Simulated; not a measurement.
## Run report: Ni2Si4Cl, single-point calculation

System: Ni2Si4Cl (slab, 7 atoms in the cell).
Method: DFT PBE+D3(BJ), scalar-relativistic, plane waves, PAW, PAW set soft_1, no spin polarisation.

The structure derives from an entry of the Crystallography Open Database. Figures and captions count atoms from 1; the log counts them from 0 in places.

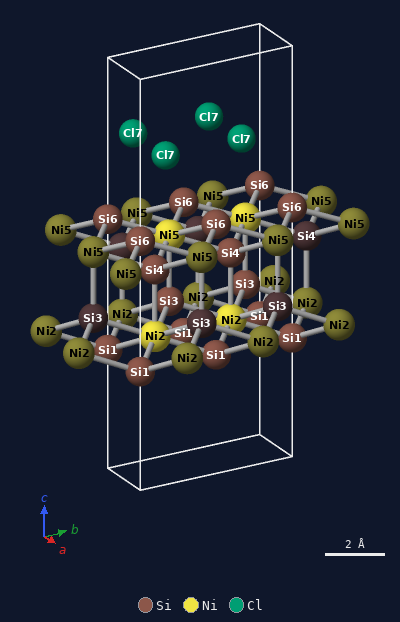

**Figure 1.** The structure (ball-and-stick view of the 1 × 2 repeat of the cell, with the vacuum cut short, seen slightly off an axis; neighbours outside the cell are drawn fainter; atoms are numbered from 1 in the order of the input).

### Input
```yaml
crystal:
  lattice:
    - [3.8050033461, 0.0, 0.0]
    - [-1.9025016731, 3.2952295592, 0.0]
    - [0.0, 0.0, 21.9577178808]
  atoms:
    - { symbol: Si, position: [0.0, 0.0, 0.1821682937] }
    - { symbol: Ni, position: [0.6666666667, 0.3333333333, 0.2175405058] }
    - { symbol: Si, position: [0.3333333333, 0.6666666667, 0.252912718] }
    - { symbol: Si, position: [0.6666666667, 0.3333333333, 0.3239192411] }
    - { symbol: Ni, position: [0.3333333333, 0.6666666667, 0.3579573807] }
    - { symbol: Si, position: [0.0, 0.0, 0.3897362161] }
    - { symbol: Cl, position: [0.0, 0.3333333333, 0.5172540217] }
basis:
  ecutwfc: 420
kpoints:
  mp_grid: { grid: [9, 9, 1] }
hamiltonian:
  xc: pbe
  pseudopotentials: { kind: paw, paw: { folder: soft_1 } }
  dispersion: d3bj
scf:
  occupations: { method: gaussian, width: 0.1 }
output:
  forces: true
  eigenvalues: true
  write_density: true
  write_potential: true
  elf: true
  volumetric_format: npy
efield:
  axis: 3
  dipole_correction: true
  ramp_width: 0.04
```

Hardware: 1 thread of Arm Neoverse V1, 24 GiB of memory available, shared host.

Run as:
```bash
dft run input.yaml --threads 1 --pin off --max-ram 3072MiB --backend cpu --events-out ev --progress --plain --runs-dir out
```

### Log
```
Engine: dft, aarch64-unknown-linux-gnu
Pseudopotentials: kind: paw
Pseudopotential: Si, paw, valence charge 4, recommended cutoff 420 eV (normal), [file]
Pseudopotential: Ni, paw, valence charge 18, recommended cutoff 420 eV (normal), [file]
Pseudopotential: Cl, paw, valence charge 7, recommended cutoff 420 eV (normal), [file]
Functional definition: PBE
  parameter kappa = 0.804
  parameter beta = 0.06672455060314922
  exchange = pbe_x(kappa = kappa, mu = beta*pi^2/3)
  correlation = pbe_c(beta = beta)
Crystal: 7 atoms, lattice volume = 275.314 Å³
Basis set: ecut = 420 eV, 5413 PW (Γ), exchange–correlation on 54×54×300 points (8 copies of the dense FFT grid, shifted against one another)
Bands: 37, of which v1, the nominal top of the filled ones, is band 30 counted from 1 (29 counted from 0)
Symmetry: 1 space group operations
Space group: P1 (ITA 1), of the structure as read, at distance tolerance 6.5e-5 Å
k-points: 41 of 81 (time reversal used)
Non-local potential: Si, projectors of the file, l = 0: 2, l = 1: 2, l = 2: 1
Non-local potential: Ni, projectors of the file, l = 0: 3, l = 1: 2, l = 2: 3, l = 3: 1
Non-local potential: Cl, projectors of the file, l = 0: 2, l = 1: 2, l = 2: 1
PAW form: soft (Blöchl's): semilocal exchange-correlation on the pseudo side does not see the compensation charge
PAW one-centre angular grid: Si, 110 points (default); XC on 64 Gauss nodes
PAW one-centre angular grid: Ni, 590 points (default); XC on 64 Gauss nodes
PAW one-centre angular grid: Cl, 110 points (default); XC on 64 Gauss nodes
Initial density: superposition of atomic densities (neutral atoms: chi_scale 0, normalization atom)
Initial wavefunctions: pseudopotential atomic-orbital guess
Functional: x = pbe(κ = 0.804, μ = 0.2195149727645171), c = pbe(β = 0.06672455060314922)
SCF iter   1: F=—  HF=-15307.252782 eV  |F-HF|=—  |Δ(HF+E_count)|=         —  Δρ=6.18e-2  dr2=1.84e1  ethr=3.10e-3  p=0.000 e·Å  D=8.18e-8 V/Å  ΔV_dip=-0.00 eV  dr2_dipole=4.39e0  V_vac-E_F(+/−)=7.88/7.88 eV  ⟨swp⟩=11.1  Hψ=9179  notcnv=0  defer=1
efield: sawtooth ramp at fractional position 0.8297 (placed from the atoms, in the widest stretch of the axis that holds none; the zero of the levels goes with the place), width 0.0400; the density the first Hamiltonian is built on has a dipole p = 0.000 e·Å; the dipole correction subtracts the counter field D = 8.18e-8 V/Å, which shifts the + side's vacuum level by -0.00 eV against the − side's; the planar-averaged density in the ramp window peaks in size at 4.4e-6 e/Å³
preconditioner: auto → LDOS  [metal: Δε(μ)=0.020 eV  Ē_g=7.807 eV  σ=0.100 eV  W_gap=0.11  n_scr=56 (ndim 8)  ℏωp=14.7 eV  f_vac=0.518  D(μ)=2.53/eV (n_scr^D=8)  β→1.0]
SCF iter   2: F=—  HF=-15312.995326 eV  |F-HF|=—  |Δ(HF+E_count)|=    5.74e0  Δρ=2.36e-1  dr2=1.13e2  ethr=3.10e-3  p=-0.244 e·Å  D=-1.60e-1 V/Å  ΔV_dip=3.52 eV  dr2_dipole=1.98e0  V_vac-E_F(+/−)=7.53/4.01 eV  ⟨swp⟩=4.2  Hψ=4258  notcnv=0  defer=87  recentre
SCF iter   3: F=—  HF=-15305.357596 eV  |F-HF|=—  |Δ(HF+E_count)|=    7.64e0  Δρ=4.47e-2  dr2=6.31e0  ethr=3.10e-3  p=-0.152 e·Å  D=-9.97e-2 V/Å  ΔV_dip=2.19 eV  dr2_dipole=5.01e-1  V_vac-E_F(+/−)=8.09/5.90 eV  ⟨swp⟩=4.1  Hψ=4393  notcnv=0  defer=74
SCF iter   4: F=—  HF=-15304.427871 eV  |F-HF|=—  |Δ(HF+E_count)|=   9.30e-1  Δρ=8.55e-3  dr2=4.04e-1  ethr=3.10e-3  p=-0.251 e·Å  D=-1.65e-1 V/Å  ΔV_dip=3.62 eV  dr2_dipole=9.99e-2  V_vac-E_F(+/−)=8.12/4.50 eV  ⟨swp⟩=3.0  Hψ=2651  notcnv=0  defer=68
SCF iter   5: F=—  HF=-15304.446578 eV  |F-HF|=—  |Δ(HF+E_count)|=   1.87e-2  Δρ=1.59e-2  dr2=6.25e-1  ethr=6.85e-4  p=-0.232 e·Å  D=-1.52e-1 V/Å  ΔV_dip=3.35 eV  dr2_dipole=5.09e-2  V_vac-E_F(+/−)=8.14/4.80 eV  ⟨swp⟩=3.1  Hψ=2539  notcnv=0  defer=67
SCF iter   6: F=—  HF=-15304.404007 eV  |F-HF|=—  |Δ(HF+E_count)|=   4.26e-2  Δρ=2.89e-3  dr2=1.57e-2  ethr=6.85e-4  p=-0.240 e·Å  D=-1.58e-1 V/Å  ΔV_dip=3.46 eV  dr2_dipole=1.37e-4  V_vac-E_F(+/−)=8.14/4.68 eV  ⟨swp⟩=2.4  Hψ=2475  notcnv=0  defer=64
SCF iter   7: F=—  HF=-15304.402592 eV  |F-HF|=—  |Δ(HF+E_count)|=   1.42e-3  Δρ=8.46e-4  dr2=1.85e-3  ethr=2.67e-5  p=-0.244 e·Å  D=-1.61e-1 V/Å  ΔV_dip=3.53 eV  dr2_dipole=1.05e-4  V_vac-E_F(+/−)=8.15/4.63 eV  ⟨swp⟩=2.3  Hψ=2632  notcnv=0  defer=64
SCF iter   8: F=—  HF=-15304.402826 eV  |F-HF|=—  |Δ(HF+E_count)|=   2.34e-4  Δρ=2.28e-4  dr2=2.10e-4  ethr=3.13e-6  p=-0.245 e·Å  D=-1.61e-1 V/Å  ΔV_dip=3.54 eV  dr2_dipole=4.73e-5  V_vac-E_F(+/−)=8.16/4.62 eV  ⟨swp⟩=2.3  Hψ=2275  notcnv=0  defer=64
SCF iter   9: F=—  HF=-15304.402900 eV  |F-HF|=—  |Δ(HF+E_count)|=   7.46e-5  Δρ=2.26e-4  dr2=1.02e-4  ethr=3.55e-7  p=-0.245 e·Å  D=-1.61e-1 V/Å  ΔV_dip=3.54 eV  dr2_dipole=1.60e-8  V_vac-E_F(+/−)=8.17/4.63 eV  ⟨swp⟩=2.3  Hψ=2345  notcnv=0  defer=64
SCF iter  10: F=—  HF=-15304.402892 eV  |F-HF|=—  |Δ(HF+E_count)|=   7.75e-6  Δρ=5.93e-5  dr2=1.05e-5  ethr=1.72e-7  p=-0.245 e·Å  D=-1.61e-1 V/Å  ΔV_dip=3.54 eV  dr2_dipole=3.38e-7  V_vac-E_F(+/−)=8.17/4.63 eV  ⟨swp⟩=2.5  Hψ=2155  notcnv=0  defer=64
SCF iter  11: F=—  HF=-15304.402879 eV  |F-HF|=—  |Δ(HF+E_count)|=   1.30e-5  Δρ=1.85e-5  dr2=1.02e-6  ethr=1.77e-8  p=-0.245 e·Å  D=-1.61e-1 V/Å  ΔV_dip=3.54 eV  dr2_dipole=4.09e-9  V_vac-E_F(+/−)=8.17/4.63 eV  ⟨swp⟩=2.3  Hψ=2355  notcnv=0  defer=64
SCF iter  12: F=—  HF=-15304.402880 eV  |F-HF|=—  |Δ(HF+E_count)|=   6.12e-7  Δρ=1.64e-5  dr2=6.72e-7  ethr=1.72e-9  p=-0.246 e·Å  D=-1.61e-1 V/Å  ΔV_dip=3.54 eV  dr2_dipole=1.63e-8  V_vac-E_F(+/−)=8.17/4.63 eV  ⟨swp⟩=2.0  Hψ=2322  notcnv=0  defer=64
SCF iter  13: F=-15304.402880 eV  HF=-15304.402880 eV  |F-HF|=2.50e-9  |Δ(HF+E_count)|=   3.00e-9  Δρ=2.52e-6  dr2=2.32e-8  ethr=1.69e-10  p=-0.246 e·Å  D=-1.61e-1 V/Å  ΔV_dip=3.54 eV  dr2_dipole=3.66e-9  V_vac-E_F(+/−)=8.17/4.63 eV  ⟨swp⟩=22.5  Hψ=16213  notcnv=0
SCF 1 converged in 13 iterations: F = -15304.402880 eV  dr2 = 2.32e-8
  greatest PAW one-centre occupation: 1.000 electrons in one spin orbital (limit 2), on the Ni atom at site 1 (counted from 0), in its partial waves of l = 1
```

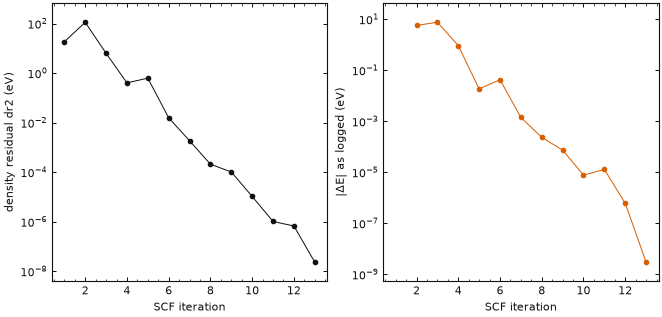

**Figure 2.** Convergence of the self-consistent field: density residual dr2 and size of the energy change against the SCF iteration. The residual comes down, with one marked jump up, by a factor of about 6, at step 2.

```
WARN: The input density's exchange-correlation potential varies sharply where the density is thin. Do not read a vacuum level from v_tot or v_xc, or from such a field of the output density. On a cell that repeats whose density bears no net charge and no dipole along the vacuum's axis use v_es (v_loc + v_h of the components); under efield.dipole_correction with no amplitude use v_es + v_field, which holds any external_charges[].barrier, or the levels of the report's work_function block, which leave it out; under a non-zero efield.amplitude the vacuum is tilted and has no level; on a cell that repeats and bears such a dipole with no correction it is tilted too, and efield.dipole_correction with no amplitude gives each side of its ramp a level where efield: is served; in a cell that repeats whose density bears a net charge (total_charge, or a fill off its count) it is curved and has none; of a slab under crystal.periodic whose density bears no net charge use v_es, which has a level on each side, short of where the two are joined; of another it falls or rises all the way out and has none; of a slab beside external_charges read slab_vacuum_level instead, which it has where they leave it neutral. The grid or the basis barely resolves most such structure, and the values can differ between equally converged runs; as a rule a tighter scf.convergence.dr2_threshold does not remove it. Where the density itself ripples (under the LDA too) a higher basis.ecutwfc lessens it. The files hold the spikes' plane waves up to the density's cutoff. Files: v_tot and the like, and their columns of v_z.tsv (output.write_potential); v_xc and the like, and their columns of v_comp_z.tsv (output.write_potential_components); where files of the output density stand in their place, no point of their own thin density is over the threshold below, and this is of outcome.potential() and, of a run that writes arrays (npy), the arrays of these names. Measured: with its Gaussian average of σ = 0.25 Å subtracted twice, the exchange-correlation potential is over 0.1 eV at 7 of the grid points where the equally averaged density (valence and model cores) is under 1e-3 e/Å³, and 0.117 eV at the most among them, at an averaged density of 7.8e-7 e/Å³. See output.write_potential in the manual, Limitations
SCF converged after 13 iterations
Free energy (F): -15304.402880 eV
Harris-Foulkes:  -15304.402880 eV  (|F-HF|=2.50e-9)
Internal energy: -15304.382157 eV  (E = F + TS)
E sigma→0 (E₀):  -15304.392519 eV
Entropy (-TS):   -0.020723 eV (-2.960 meV/atom)
Fermi energy:    -0.255957 eV
Dipole field:    D = -0.161343 V/Å  (p = -0.245480 e·Å, saw-weighted, corrected)
Work function:   Φ+ = 8.1703 eV   Φ− = 4.6275 eV
Levels:          The Fermi level and band energies are counted from a zero that moves with the ramp; work functions are not
--- Per-component energies (eV) ---
  E_band       = -1385.209071
  E_kinetic    = 999.285146
  E_local      = -48272.646079  (includes V_loc(G=0)·N_el)
  E_nonlocal   = -123.511247
  E_hartree    = 23908.750068
  E_xc         = -560.486683
  E_vxc        = -600.719594  (∫ρ·V_xc dr)
  E_paw        = -6012.438086  (= ΣΔE_a)
  E_vpaw       = -1197.852208  (= ΣTr[D̂ρ^β])
  E_aug_tail   = 0.001999  (compensation charges beyond the density's cutoff)
  E_efield     = 0.019803  (sawtooth field / dipole correction)
  E_vefield    = -7.252293  (∫n·V_field dr)
  E_ewald      = 14758.680739
  E_disp       = -2.037818  (pairwise vdW)
  E_smearing   = -0.020723  (= −TS)
  E_closure    = 0.000000  (closes the sum)
  Σ components = -15304.402880   (vs F -15304.402880, Δ=0.00e0)
--- Forces (eV/Å), atoms counted from 1 ---
  atom   1  Si    -0.01053870     0.02073745     0.52238643
  atom   2  Ni     0.01298915    -0.01059133    -0.26861293
  atom   3  Si    -0.00348878     0.04360042    -0.38942385
  atom   4  Si     0.01460114    -0.05260471     0.18248662
  atom   5  Ni     0.02715198     0.09950331    -0.54811551
  atom   6  Si    -0.25254521     0.31903986     1.77623467
  atom   7  Cl     0.21182994    -0.41968582    -1.27498967
  max |Σ_I F_I| component: 3.43e-5 eV/Å
--- Band table (eV; the first three rows and the last of 41) ---
  k-point 0: bands = ["-104.2846", "-104.2571", "-64.7520", "-64.7334", "-64.6954", "-64.6914", "-64.5851", "-64.5695", "-13.1719", "-13.0025", "-11.1221", "-7.6896", "-4.8305", "-4.8254", "-4.5538", "-4.5530", "-4.2720", "-3.6078", "-3.1462", "-3.1390", "-2.9273", "-2.9217", "-2.3064", "-0.9225", "-0.1776", "-0.1359", "-0.0635", "-0.0382", "1.2549", "1.6396", "1.6586", "1.7436", "2.2128", "2.5630", "2.5718", "2.7800", "2.7843"]
  k-point 1: bands = ["-104.2846", "-104.2571", "-64.7520", "-64.7335", "-64.6955", "-64.6914", "-64.5851", "-64.5694", "-13.0692", "-12.9153", "-10.9609", "-7.6107", "-5.2903", "-4.8049", "-4.7363", "-4.4618", "-3.9988", "-3.6004", "-3.2123", "-3.2034", "-2.9024", "-2.8704", "-2.3991", "-1.0929", "-0.8602", "-0.5753", "-0.3434", "-0.1523", "0.5256", "1.1095", "1.1309", "1.4749", "2.1960", "2.5591", "3.4592", "3.7258", "3.9521"]
  k-point 2: bands = ["-104.2846", "-104.2570", "-64.7522", "-64.7337", "-64.6957", "-64.6915", "-64.5850", "-64.5694", "-12.9579", "-12.4739", "-10.4865", "-7.4597", "-6.1929", "-5.1828", "-4.7277", "-4.2101", "-4.0068", "-3.6090", "-3.3119", "-3.1669", "-2.9283", "-2.8783", "-2.5183", "-1.8574", "-1.3858", "-1.3444", "-0.9142", "-0.5773", "-0.2630", "-0.0131", "0.6587", "1.3247", "2.2755", "3.3195", "3.3609", "4.2155", "4.4956"]
  k-point 40: bands = ["-104.2846", "-104.2570", "-64.7525", "-64.7340", "-64.6957", "-64.6922", "-64.5850", "-64.5694", "-12.8320", "-11.0912", "-9.2351", "-8.4000", "-7.2119", "-5.8771", "-5.0569", "-4.5636", "-3.8162", "-3.5802", "-3.4373", "-3.2861", "-3.0454", "-2.9399", "-2.8633", "-2.5571", "-2.0691", "-1.9274", "-1.6372", "-1.3397", "-0.6413", "-0.4666", "0.2777", "1.0967", "1.9182", "2.9644", "3.3743", "3.8336", "5.2483"]
```

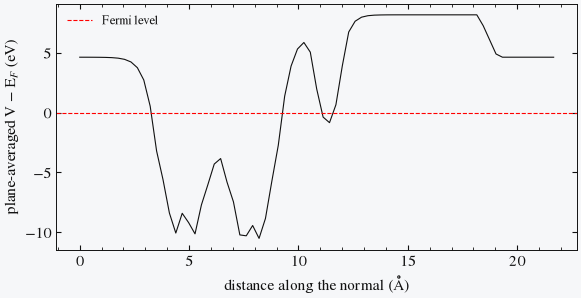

**Figure 3.** Plane average of the electrostatic potential energy of an electron across the cell, from the Fermi level. The vacuum level lies 8.17 eV above the Fermi level on the upper side and 4.63 eV on the lower.

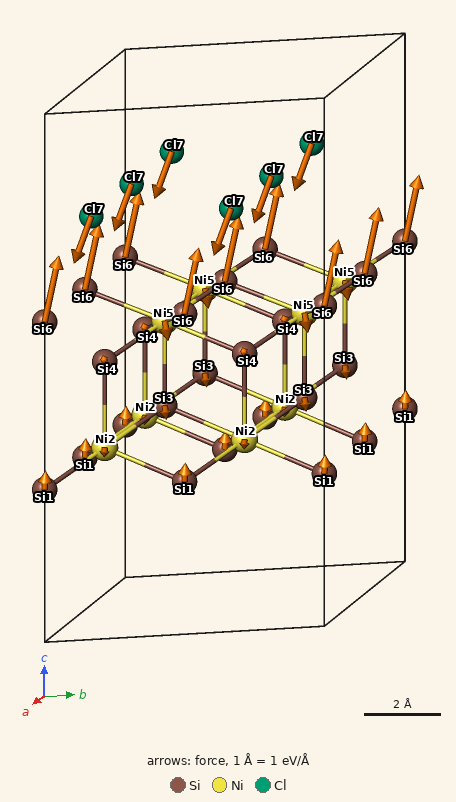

**Figure 4.** Forces on the atoms as orange arrows (ball-and-stick view of the 2 × 2 repeat of the cell, with the vacuum cut short, seen slightly off an axis; atoms are numbered from 1 in the order of the input). The largest act on Si6 (1.82 eV/Å); Cl7 (1.36 eV/Å); Ni5 (0.56 eV/Å). The geometry is not a stationary point of this energy.

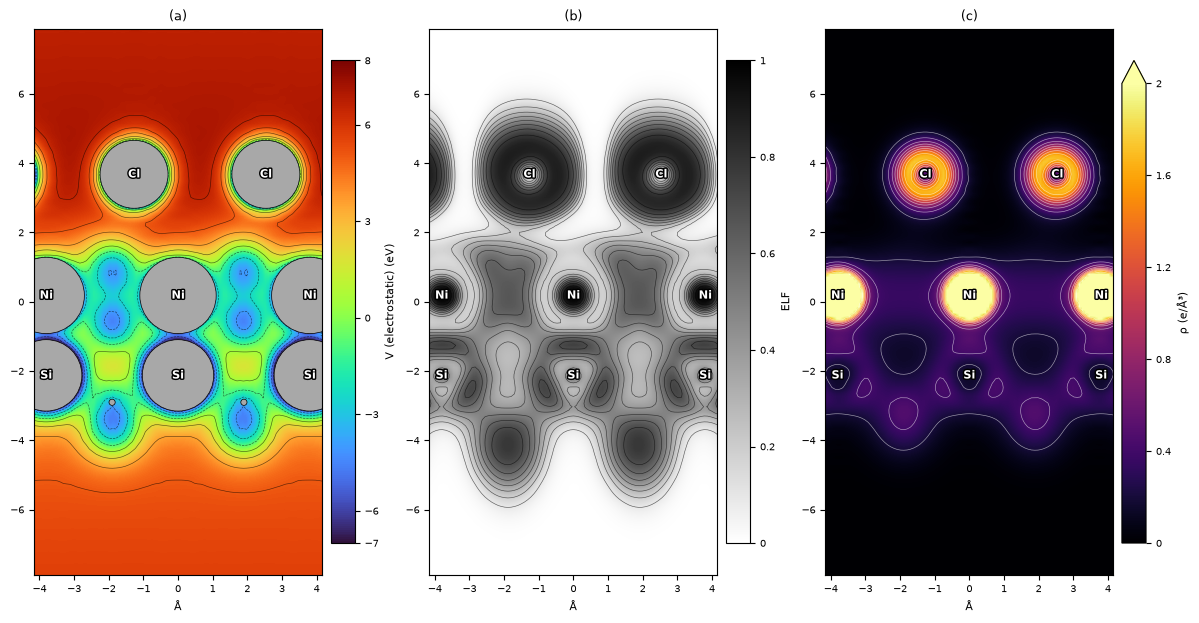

**Figure 5.** (a) electrostatic potential energy of an electron; (b) ELF; (c) valence charge density (pseudo) on the (11̄0) plane of the calculation cell, a cut from vacuum to vacuum. Grey discs, where drawn, cover atomic cores. Si–Ni (2.31 Å): ρ at the midpoint is about 0.5 e/Å³; the ELF peaks at about 0.75 between the atoms. The density dies away to nearly zero in the vacuum. The strong features right at Ni lie inside the PAW spheres (semicore, d or f shells) and say nothing about bonding. In a PAW calculation such maps are meaningful between the atoms, not at the nuclei.

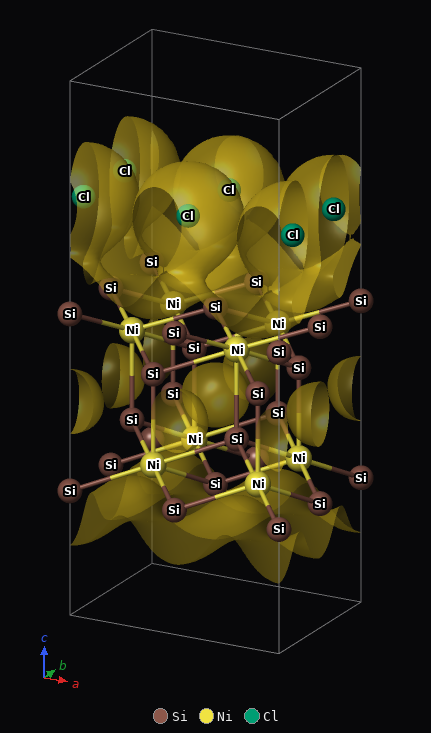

**Figure 6.** Isosurface of the valence electron density at 0.1 e/Å³ (yellow), seen slightly off an axis. Sticks mark near contacts. At this value the density is joined into sheets; it holds about 95 % of the electrons treated as valence (semicore included). On the grid the lowest density along these lines, outside the cores, is 0.48 e/Å³ (Si–Ni, 2.30 Å) and 0.15 e/Å³ (Si–Cl, 3.07 Å).

### Key numbers

```json
{"quantity": "outcome", "value": "converged"}
{"quantity": "electrons treated", "value": "59"}
{"quantity": "free energy", "value": "−15304.4029 eV"}
{"quantity": "work function, top face", "value": "8.17 eV"}
{"quantity": "work function, bottom face", "value": "4.63 eV"}
{"quantity": "Fermi energy", "value": "−0.256 eV"}
{"quantity": "gap on the k-point mesh", "value": "none (metallic)"}
{"quantity": "work function (upper face)", "value": "8.17 eV"}
{"quantity": "largest force (length of the vector)", "value": "1.822 eV/Å"}
{"quantity": "wall time", "value": "71 s"}
{"quantity": "peak memory", "value": "0.6 GiB"}
```

The program warns: the exchange-correlation potential is rough where the density is thin. The run has no spin polarisation, so a magnetic state may lie lower.
